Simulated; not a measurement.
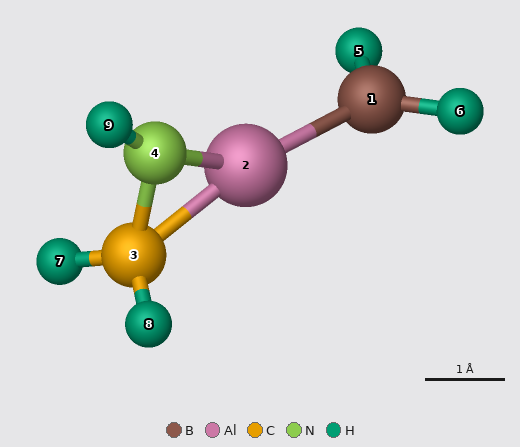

*The structure as given in the input (ball-and-stick view, seen at a tilt; atoms are numbered from 1 in the order of the input). Sticks mark near contacts.*

# Single-point calculation of CH₅AlBN

The run: single-point calculation of CH₅AlBN, SMILES [BH2][Al]1[CH2][NH]1. Method and program: RKS wB97M-V/def2-TZVPP.

The geometry is a minimum found at another level. The geometry comes from this level: PBE0-D4/def2-TZVP.

## Input file
```yaml
crystal:
  periodic: [false, false, false]
  atoms:
    - {symbol: B, position_ang: [-0.925836, 1.769803, -1.329904]}
    - {symbol: Al, position_ang: [-0.082052, 0.222005, -0.180990]}
    - {symbol: C, position_ang: [0.964363, -1.284182, 0.453616]}
    - {symbol: N, position_ang: [-0.074518, -0.655562, 1.309970]}
    - {symbol: H, position_ang: [-1.805498, 1.559394, -2.112880]}
    - {symbol: H, position_ang: [-0.521937, 2.893980, -1.267378]}
    - {symbol: H, position_ang: [0.763471, -2.306670, 0.123531]}
    - {symbol: H, position_ang: [1.997182, -1.170770, 0.792272]}
    - {symbol: H, position_ang: [-0.315174, -1.027997, 2.211753]}
basis:
  gaussian: {orbitals: def2-TZVPP}
hamiltonian: {xc: {name: wB97M-V}}
```

Hardware: 2 threads of Arm Neoverse V2, 23 GiB of memory available, shared host.

Command:
```bash
dft run in.yaml --threads 2 --pin off --events-out ev --progress --plain --max-ram 4352MiB
```

## Output
```
Functional definition: wB97M-V
  name "wB97M-V"
  cite "Mardirossian & Head-Gordon, J. Chem. Phys. 144, 214110 (2016) doi:10.1063/1.4952647"
  cite "Becke, J. Chem. Phys. 107, 8554 (1997) doi:10.1063/1.475007"
  cite "Vydrov & Van Voorhis, J. Chem. Phys. 133, 244103 (2010) doi:10.1063/1.3521275"
  # Of w^i u^j: cxij and so on, Table III.
  parameter omega = 0.3/bohr
  parameter cx = 0.15
  parameter cx01 = 1.007
  parameter cx10 = 0.259
  parameter css00 = 0.443
  parameter css04 = -1.437
  parameter css10 = -4.535
  parameter css20 = -3.390
  parameter css43 = 4.278
  parameter cos00 = 1.000
  parameter cos10 = 1.358
  parameter cos20 = 2.924
  parameter cos21 = -8.812
  parameter cos60 = -1.390
  parameter cos61 = 9.142
  parameter b = 6.0
  parameter c = 0.01
  gx(w, u) = 1 - cx + cx01*u + cx10*w
  gss(w, u) = css00 + css04*u^4 + css10*w + css20*w^2 + css43*w^4*u^3
  gos(w, u) = cos00 + cos10*w + (cos20 + cos21*u)*w^2 + (cos60 + cos61*u)*w^6
  exchange = spin_sum(e_x_unif_sr(omega)*gx(b97_w, b97_u_x)) + cx*exact_x_sr(omega) + exact_x_lr(omega)
  correlation = spin_sum(e_c_pw_mod_same_spin*gss(b97_w, b97_u_same))
      + integral(e_c_pw_mod_opposite_spin*gos(b97_w_opposite, b97_u_opposite)) + vv10(b, c)
1071 factors; their error is unknown
283 factors; integrals over basis functions are off by at most 1.4e-5 eV
mean field evaluation 1: about -9870.4433 eV, gradient 6.0e1 eV
mean field evaluation 2: about -9862.7469 eV, gradient 8.2e1 eV
mean field evaluation 4: about -9878.6236 eV, gradient 3.4e0 eV
mean field evaluation 8: about -9878.6605 eV, gradient 6.5e-2 eV
mean field evaluation 16: about -9878.6543 eV, gradient 1.7e-4 eV
mean field -9878.65426865 eV, -363.0338483806 hartree, gradient 5.9e-5 eV, S^2 0.000000; 0 other end points of the search recorded, 0 dependent functions left out
reference -9878.65432513 eV, -363.0338504562 hartree; 18, 18 occupied and 187, 187 virtual orbitals, 1071 factors
Total energy: -9878.65432513 eV, -363.0338504562 hartree
```

## Results in brief

- outcome: converged
- total energy: −9878.6543 eV
- SCF solution under orbital rotations: stable
- wall time: 10 s (CPU time 19 s)
- peak memory: 0.41 GiB
